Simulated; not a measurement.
# Structure of GaGeTe

GaGeTe, trigonal, space group R3̄m (No. 166), a = 4.069 Å and c = 36.011 Å. The picture shows the structure after relaxing cell and atoms with r²SCAN.

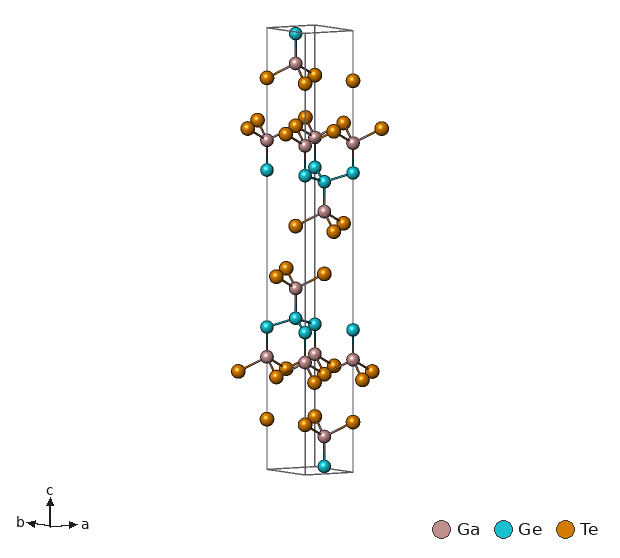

The frame is the conventional cell. Atoms beyond the cell are drawn where they complete the neighbours of those inside.

Around each Ga lie three Te and one Ge, one at 2.43 Å and three at 2.66 Å. Each Ge is bound to one Ga and three Ge. Each Te is bound to three Ga. The bonds drawn link the atoms into layers; none run from one layer to the next.

With 6 formula units in a cell of 516.4 Å³ the density is 5.21 g/cm³.

Run time: 37 s on 8 threads of Arm Neoverse V2, shared host (cell relaxation, r2SCAN, GaGeTe, 6 atoms, k-mesh 9×9×9, cutoff 500 eV).
